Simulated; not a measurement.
# Molecular dynamics, with input and output: CH7PSSi (part 1 of 2)

The run: molecular dynamics of CH7PSSi. Method and program: RKS BLYP-d3bj/def2-SVP.

The geometry comes from this level: PBE0-D4/def2-TZVP. Figures and captions count atoms from 1; the log counts them from 0 in places.

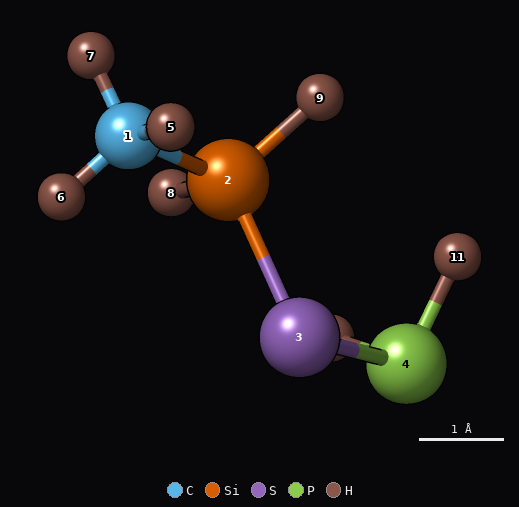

**Figure 1.** The input geometry (ball-and-stick view, seen at a tilt; atoms are numbered from 1 in the order of the input). Bond lengths as drawn: C–H 1.09 Å, C–Si 1.86 Å, H–P 1.42 Å, H–Si 1.49 Å, P–S 2.12 Å and S–Si 2.14 Å.

**Summary**

```tsv
quantity	value
outcome	finished
mean temperature over the second half	553 K
trajectory	50 steps, 50 fs
ensemble	nve
temperature in the input	1000 K
time step	1 fs
potential energy (last step)	−29142.7663 eV
mean-field energy (last step)	−29142.1477 eV
dispersion energy (last step)	−0.6185 eV
SCF solution under orbital rotations (last step)	stable
largest force (length of the vector) (last step)	1.912 eV/Å
dipole moment (last step)	1.72 D
hardware	4 threads of Arm Neoverse V2, 23 GiB of memory available, shared host
wall time	43 s (CPU time 2.7 min)
peak memory	0.15 GiB
```

**Remarks**

So short a trajectory is not equilibrated.

**Input file**
```yaml
crystal:
  periodic: [false, false, false]
  atoms:
    - {symbol: C, position_ang: [-0.906250, 1.819417, 0.142511]}
    - {symbol: Si, position_ang: [0.187084, 0.310430, 0.093558]}
    - {symbol: S, position_ang: [-0.998435, -1.385534, -0.456098]}
    - {symbol: P, position_ang: [0.485103, -2.896025, -0.417844]}
    - {symbol: H, position_ang: [-1.706706, 1.696547, 0.874983]}
    - {symbol: H, position_ang: [-1.357005, 2.005664, -0.834458]}
    - {symbol: H, position_ang: [-0.319062, 2.698317, 0.421547]}
    - {symbol: H, position_ang: [1.282154, 0.466193, -0.902088]}
    - {symbol: H, position_ang: [0.805796, 0.045817, 1.420907]}
    - {symbol: H, position_ang: [1.503692, -2.230633, -1.155248]}
    - {symbol: H, position_ang: [1.089031, -2.587192, 0.832729]}
basis:
  gaussian: {orbitals: def2-SVP}
hamiltonian: {xc: {name: BLYP}, dispersion: d3bj}
md: {timestep: 1 fs, n_steps: 50, ensemble: nve, temperature: 1000, initial_velocities: maxwell_boltzmann, seed: 752}
```

Run as:
```bash
dft run in.yaml --threads 4 --pin off --events-out ev --progress --plain --max-ram 10444MiB
```

**What the program printed**
```
Functional definition: BLYP
  name "BLYP"
  cite "Becke, Phys. Rev. A 38, 3098 (1988) doi:10.1103/PhysRevA.38.3098"
  cite "Lee, Yang & Parr, Phys. Rev. B 37, 785 (1988) doi:10.1103/PhysRevB.37.785"
  parameter beta = 0.0042
  parameter a = 0.04918
  parameter b = 0.132
  parameter c = 0.2533
  parameter d = 0.349
  exchange = b88_x(beta = beta)
  correlation = lyp_c(a = a, b = b, c = c, d = d)
1172 factors; their error is unknown
mean field evaluation 1: about -29135.1531 eV, gradient 5.4e1 eV
mean field evaluation 2: about -29125.0742 eV, gradient 7.6e1 eV
mean field evaluation 4: about -29142.7085 eV, gradient 4.3e0 eV
mean field evaluation 8: about -29142.7755 eV, gradient 3.3e-1 eV
mean field evaluation 16: about -29142.7113 eV, gradient 8.0e-4 eV
mean field -29142.71130204 eV, -1070.9748867109 hartree, gradient 3.8e-5 eV, S^2 0.000000; 0 other end points of the search recorded, 0 dependent functions left out
the calculation of the forces begins
reference -29142.71164687 eV, -1070.9748993832 hartree; 29, 29 occupied and 74, 74 virtual orbitals, 1172 factors
md step     0: t =     0.00 fs  T =  1000.0 K  F+E_penalty+E_count = -29143.37395017 eV  E_kin = 1.163340 eV  conserved = -29142.21061018 eV  (29 SCF iters)
these checks for a lower state are left out or cut short: starts, cluster_reference, orbital_swaps, neighbouring_geometries, increment
1172 factors; their error is unknown
mean field -29142.64315513 eV, -1070.9723823580 hartree, gradient 1.9e-5 eV, S^2 0.000000; 0 other end points of the search recorded, 0 dependent functions left out
the calculation of the forces begins
reference -29142.64350000 eV, -1070.9723950317 hartree; 29, 29 occupied and 74, 74 virtual orbitals, 1172 factors
md step     1: t =     1.00 fs  T =   946.1 K  F+E_penalty+E_count = -29143.30443475 eV  E_kin = 1.100638 eV  conserved = -29142.20379670 eV  (28 SCF iters, 3 dispersion substeps)
[... from here on the SCF iterations and repeated set-up lines of each step are left out, up to the last step ...]
md step     2: t =     2.00 fs  T =   799.6 K  F+E_penalty+E_count = -29143.12470671 eV  E_kin = 0.930255 eV  conserved = -29142.19445155 eV  (29 SCF iters, 3 dispersion substeps)
md step     3: t =     3.00 fs  T =   669.3 K  F+E_penalty+E_count = -29142.97023000 eV  E_kin = 0.778614 eV  conserved = -29142.19161562 eV  (29 SCF iters, 3 dispersion substeps)
md step     4: t =     4.00 fs  T =   599.3 K  F+E_penalty+E_count = -29142.89015762 eV  E_kin = 0.697190 eV  conserved = -29142.19296729 eV  (29 SCF iters, 3 dispersion substeps)
md step     5: t =     5.00 fs  T =   576.8 K  F+E_penalty+E_count = -29142.86634695 eV  E_kin = 0.671053 eV  conserved = -29142.19529392 eV  (29 SCF iters, 3 dispersion substeps)
md step     6: t =     6.00 fs  T =   567.9 K  F+E_penalty+E_count = -29142.85968263 eV  E_kin = 0.660667 eV  conserved = -29142.19901591 eV  (27 SCF iters, 3 dispersion substeps)
md step     7: t =     7.00 fs  T =   529.7 K  F+E_penalty+E_count = -29142.81718463 eV  E_kin = 0.616226 eV  conserved = -29142.20095824 eV  (28 SCF iters, 3 dispersion substeps)
md step     8: t =     8.00 fs  T =   458.6 K  F+E_penalty+E_count = -29142.72735938 eV  E_kin = 0.533465 eV  conserved = -29142.19389485 eV  (27 SCF iters, 3 dispersion substeps)
md step     9: t =     9.00 fs  T =   438.9 K  F+E_penalty+E_count = -29142.69929778 eV  E_kin = 0.510606 eV  conserved = -29142.18869190 eV  (29 SCF iters, 3 dispersion substeps)
md step    10: t =    10.00 fs  T =   512.7 K  F+E_penalty+E_count = -29142.79668678 eV  E_kin = 0.596414 eV  conserved = -29142.20027314 eV  (28 SCF iters, 3 dispersion substeps)
md step    11: t =    11.00 fs  T =   569.1 K  F+E_penalty+E_count = -29142.86797609 eV  E_kin = 0.662027 eV  conserved = -29142.20594891 eV  (28 SCF iters, 3 dispersion substeps)
md step    12: t =    12.00 fs  T =   542.5 K  F+E_penalty+E_count = -29142.82835927 eV  E_kin = 0.631104 eV  conserved = -29142.19725560 eV  (28 SCF iters, 3 dispersion substeps)
md step    13: t =    13.00 fs  T =   513.6 K  F+E_penalty+E_count = -29142.78862711 eV  E_kin = 0.597503 eV  conserved = -29142.19112425 eV  (29 SCF iters, 3 dispersion substeps)
md step    14: t =    14.00 fs  T =   551.4 K  F+E_penalty+E_count = -29142.83588312 eV  E_kin = 0.641482 eV  conserved = -29142.19440146 eV  (28 SCF iters, 3 dispersion substeps)
md step    15: t =    15.00 fs  T =   628.0 K  F+E_penalty+E_count = -29142.92866015 eV  E_kin = 0.730609 eV  conserved = -29142.19805090 eV  (29 SCF iters, 3 dispersion substeps)
md step    16: t =    16.00 fs  T =   695.5 K  F+E_penalty+E_count = -29143.00792046 eV  E_kin = 0.809157 eV  conserved = -29142.19876320 eV  (29 SCF iters, 3 dispersion substeps)
md step    17: t =    17.00 fs  T =   732.6 K  F+E_penalty+E_count = -29143.05247981 eV  E_kin = 0.852282 eV  conserved = -29142.20019736 eV  (29 SCF iters, 3 dispersion substeps)
md step    18: t =    18.00 fs  T =   719.8 K  F+E_penalty+E_count = -29143.03935575 eV  E_kin = 0.837417 eV  conserved = -29142.20193883 eV  (29 SCF iters, 3 dispersion substeps)
md step    19: t =    19.00 fs  T =   653.1 K  F+E_penalty+E_count = -29142.95665320 eV  E_kin = 0.759769 eV  conserved = -29142.19688431 eV  (30 SCF iters, 3 dispersion substeps)
md step    20: t =    20.00 fs  T =   602.0 K  F+E_penalty+E_count = -29142.88957194 eV  E_kin = 0.700343 eV  conserved = -29142.18922852 eV  (29 SCF iters, 3 dispersion substeps)
md step    21: t =    21.00 fs  T =   638.5 K  F+E_penalty+E_count = -29142.93875844 eV  E_kin = 0.742751 eV  conserved = -29142.19600746 eV  (29 SCF iters, 3 dispersion substeps)
md step    22: t =    22.00 fs  T =   697.2 K  F+E_penalty+E_count = -29143.01506690 eV  E_kin = 0.811105 eV  conserved = -29142.20396172 eV  (30 SCF iters, 3 dispersion substeps)
md step    23: t =    23.00 fs  T =   691.7 K  F+E_penalty+E_count = -29143.00454989 eV  E_kin = 0.804625 eV  conserved = -29142.19992505 eV  (30 SCF iters, 3 dispersion substeps)
md step    24: t =    24.00 fs  T =   647.7 K  F+E_penalty+E_count = -29142.94929088 eV  E_kin = 0.753529 eV  conserved = -29142.19576151 eV  (30 SCF iters, 3 dispersion substeps)
md step    25: t =    25.00 fs  T =   610.7 K  F+E_penalty+E_count = -29142.90731071 eV  E_kin = 0.710496 eV  conserved = -29142.19681501 eV  (30 SCF iters, 3 dispersion substeps)
md step    26: t =    26.00 fs  T =   581.9 K  F+E_penalty+E_count = -29142.87271852 eV  E_kin = 0.676921 eV  conserved = -29142.19579771 eV  (29 SCF iters, 3 dispersion substeps)
md step    27: t =    27.00 fs  T =   572.9 K  F+E_penalty+E_count = -29142.85963826 eV  E_kin = 0.666421 eV  conserved = -29142.19321748 eV  (30 SCF iters, 3 dispersion substeps)
md step    28: t =    28.00 fs  T =   605.5 K  F+E_penalty+E_count = -29142.89953611 eV  E_kin = 0.704356 eV  conserved = -29142.19518033 eV  (30 SCF iters, 3 dispersion substeps)
md step    29: t =    29.00 fs  T =   655.2 K  F+E_penalty+E_count = -29142.96292132 eV  E_kin = 0.762174 eV  conserved = -29142.20074703 eV  (30 SCF iters, 3 dispersion substeps)
md step    30: t =    30.00 fs  T =   667.6 K  F+E_penalty+E_count = -29142.97735656 eV  E_kin = 0.776668 eV  conserved = -29142.20068857 eV  (29 SCF iters, 3 dispersion substeps)
md step    31: t =    31.00 fs  T =   651.6 K  F+E_penalty+E_count = -29142.95173367 eV  E_kin = 0.758032 eV  conserved = -29142.19370201 eV  (30 SCF iters, 3 dispersion substeps)
md step    32: t =    32.00 fs  T =   671.1 K  F+E_penalty+E_count = -29142.97645975 eV  E_kin = 0.780741 eV  conserved = -29142.19571911 eV  (30 SCF iters, 3 dispersion substeps)
md step    33: t =    33.00 fs  T =   705.9 K  F+E_penalty+E_count = -29143.02434631 eV  E_kin = 0.821252 eV  conserved = -29142.20309470 eV  (30 SCF iters, 3 dispersion substeps)
md step    34: t =    34.00 fs  T =   688.1 K  F+E_penalty+E_count = -29143.00013031 eV  E_kin = 0.800531 eV  conserved = -29142.19959887 eV  (29 SCF iters, 3 dispersion substeps)
md step    35: t =    35.00 fs  T =   641.1 K  F+E_penalty+E_count = -29142.94100287 eV  E_kin = 0.745875 eV  conserved = -29142.19512750 eV  (30 SCF iters, 3 dispersion substeps)
md step    36: t =    36.00 fs  T =   609.5 K  F+E_penalty+E_count = -29142.90583991 eV  E_kin = 0.709027 eV  conserved = -29142.19681328 eV  (30 SCF iters, 3 dispersion substeps)
md step    37: t =    37.00 fs  T =   584.5 K  F+E_penalty+E_count = -29142.87691688 eV  E_kin = 0.679938 eV  conserved = -29142.19697883 eV  (30 SCF iters, 3 dispersion substeps)
md step    38: t =    38.00 fs  T =   559.7 K  F+E_penalty+E_count = -29142.84691892 eV  E_kin = 0.651075 eV  conserved = -29142.19584399 eV  (30 SCF iters, 3 dispersion substeps)
md step    39: t =    39.00 fs  T =   540.5 K  F+E_penalty+E_count = -29142.82616467 eV  E_kin = 0.628757 eV  conserved = -29142.19740802 eV  (30 SCF iters, 3 dispersion substeps)
md step    40: t =    40.00 fs  T =   509.0 K  F+E_penalty+E_count = -29142.79250466 eV  E_kin = 0.592122 eV  conserved = -29142.20038256 eV  (29 SCF iters, 3 dispersion substeps)
md step    41: t =    41.00 fs  T =   442.4 K  F+E_penalty+E_count = -29142.71283881 eV  E_kin = 0.514712 eV  conserved = -29142.19812653 eV  (30 SCF iters, 3 dispersion substeps)
md step    42: t =    42.00 fs  T =   380.6 K  F+E_penalty+E_count = -29142.63313374 eV  E_kin = 0.442805 eV  conserved = -29142.19032884 eV  (30 SCF iters, 3 dispersion substeps)
md step    43: t =    43.00 fs  T =   402.0 K  F+E_penalty+E_count = -29142.66087468 eV  E_kin = 0.467685 eV  conserved = -29142.19318926 eV  (30 SCF iters, 3 dispersion substeps)
md step    44: t =    44.00 fs  T =   474.4 K  F+E_penalty+E_count = -29142.75606388 eV  E_kin = 0.551854 eV  conserved = -29142.20421013 eV  (30 SCF iters, 3 dispersion substeps)
md step    45: t =    45.00 fs  T =   491.3 K  F+E_penalty+E_count = -29142.77380902 eV  E_kin = 0.571583 eV  conserved = -29142.20222604 eV  (30 SCF iters, 3 dispersion substeps)
md step    46: t =    46.00 fs  T =   461.4 K  F+E_penalty+E_count = -29142.73165078 eV  E_kin = 0.536767 eV  conserved = -29142.19488424 eV  (30 SCF iters, 3 dispersion substeps)
md step    47: t =    47.00 fs  T =   452.9 K  F+E_penalty+E_count = -29142.72298441 eV  E_kin = 0.526865 eV  conserved = -29142.19611932 eV  (28 SCF iters, 3 dispersion substeps)
md step    48: t =    48.00 fs  T =   463.4 K  F+E_penalty+E_count = -29142.73667700 eV  E_kin = 0.539103 eV  conserved = -29142.19757435 eV  (29 SCF iters, 3 dispersion substeps)
md step    49: t =    49.00 fs  T =   473.3 K  F+E_penalty+E_count = -29142.74664428 eV  E_kin = 0.550607 eV  conserved = -29142.19603688 eV  (30 SCF iters, 3 dispersion substeps)
these checks for a lower state are left out or cut short: starts, cluster_reference, orbital_swaps, neighbouring_geometries, increment
1172 factors; their error is unknown
mean field -29142.14737770 eV, -1070.9541628736 hartree, gradient 2.4e-5 eV, S^2 0.000000; 0 other end points of the search recorded, 0 dependent functions left out
the calculation of the forces begins
reference -29142.14773291 eV, -1070.9541759273 hartree; 29, 29 occupied and 74, 74 virtual orbitals, 1172 factors
1172 factors; their error is unknown
mean field evaluation 416: about -29142.2160 eV, gradient 4.5e-1 eV
mean field -29142.14737770 eV, -1070.9541628736 hartree, gradient 2.3e-5 eV, S^2 0.000000; 1 other end points of the search recorded, 0 dependent functions left out
the calculation of the forces begins
reference -29142.14773291 eV, -1070.9541759273 hartree; 29, 29 occupied and 74, 74 virtual orbitals, 1172 factors
md step    50: t =    50.00 fs  T =   489.8 K  F+E_penalty+E_count = -29142.76592019 eV  E_kin = 0.569825 eV  conserved = -29142.19609479 eV  (28 SCF iters, 3 dispersion substeps)
```

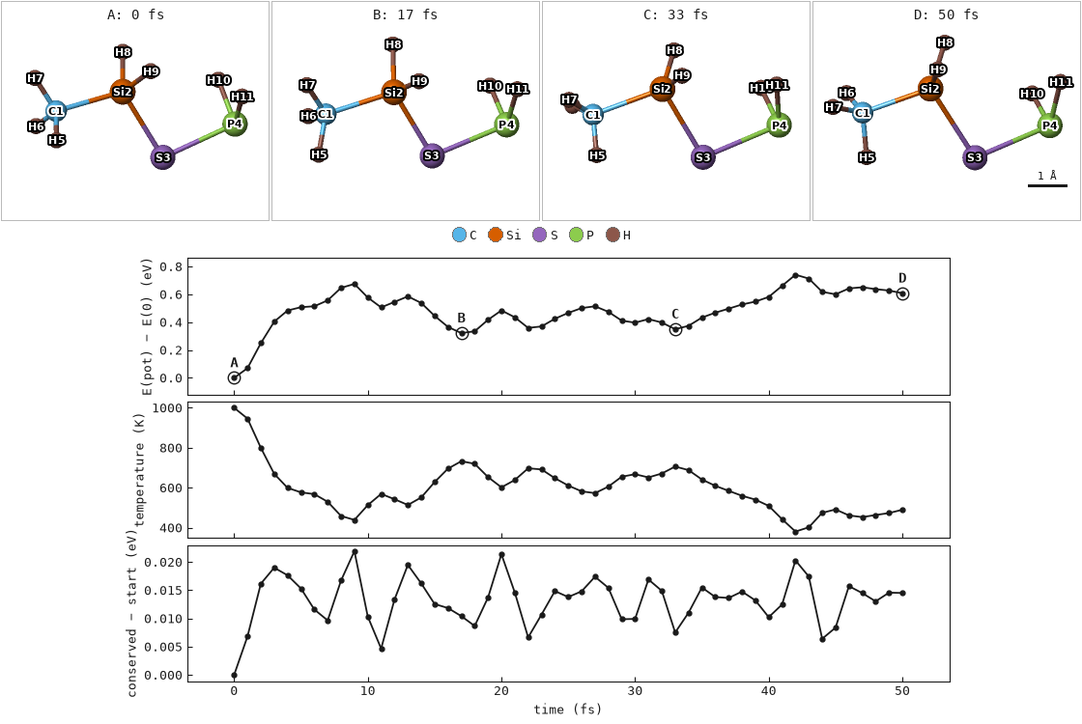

**Figure 2.** Frames of the molecular dynamics (ball-and-stick, seen at a tilt) above the curves, on which the letters mark them. The trajectory kept here has 51 frames over 50 fs. The temperature starts at 1000 K, ranges from 381 to 1000 K and averages 553 K over the second half. The potential energy ends 0.608 eV above its first value. The conserved quantity stays within 0.022 eV. After an unweighted best fit of the last frame on the first, the root-mean-square displacement is 0.64 Å.

```
Total energy: -29142.76627540 eV, -1070.9769069446 hartree
Atom 0 at    -0.955465     1.830277    -0.216660 Å, force    -1.346519     0.550061    -0.543207 eV/Å
Atom 1 at     0.241221     0.461995     0.321298 Å, force    -0.577682    -0.421031     0.266028 eV/Å
Atom 2 at    -1.016742    -1.397596    -0.282080 Å, force     1.385617     0.587982     0.628783 eV/Å
Atom 3 at     0.474567    -3.028011    -0.606489 Å, force     0.444801     0.202035     1.020136 eV/Å
Atom 4 at    -2.000233     1.293485    -0.355104 Å, force     1.573130     1.085746     0.056068 eV/Å
Atom 5 at    -0.590794     2.223475    -1.229805 Å, force    -0.603629    -0.374937     0.819275 eV/Å
Atom 6 at    -1.113738     2.748266     0.467176 Å, force     0.337998    -1.192867    -0.613170 eV/Å
Atom 7 at     1.521963     0.394711    -0.416219 Å, force     0.193828    -0.040948    -0.427745 eV/Å
Atom 8 at     0.728006     0.725392     1.754220 Å, force    -0.465121    -0.536216    -0.241323 eV/Å
Atom 9 at     1.135023    -2.506509    -1.780608 Å, force     0.210753     0.199667     0.227124 eV/Å
Atom 10 at     1.601745    -2.697098     0.415084 Å, force    -1.153176    -0.059491    -1.191969 eV/Å
Dipole moment:     0.224828     0.274874    -0.043676 e Å
```

**Trajectory as extended XYZ (Å, eV, eV/Å), 19 of the 51 frames kept, from step=0 to step=50**
```
11
Properties=species:S:1:pos:R:3:forces:R:3 step=0 time_fs=0.0 energy=-29143.37395 temperature=1000.0
C    -0.9062    1.8194    0.1425    0.0715  -0.0616   0.0033
Si    0.1871    0.3104    0.0936    0.2562   0.1242   0.0747
S    -0.9984   -1.3855   -0.4561   -0.9336   0.1371  -0.1691
P     0.4851   -2.8960   -0.4178    0.0520  -0.9968  -0.1680
H    -1.7067    1.6965    0.8750   -0.4004  -0.0547   0.3610
H    -1.3570    2.0057   -0.8345   -0.2279   0.0978  -0.4820
H    -0.3191    2.6983    0.4215    0.2787   0.4478   0.1379
H     1.2822    0.4662   -0.9021    0.2024   0.0518  -0.1512
H     0.8058    0.0458    1.4209    0.1250  -0.0161   0.2253
H     1.5037   -2.2306   -1.1552    0.3457   0.1852  -0.1929
H     1.0890   -2.5872    0.8327    0.2303   0.0854   0.3610
```
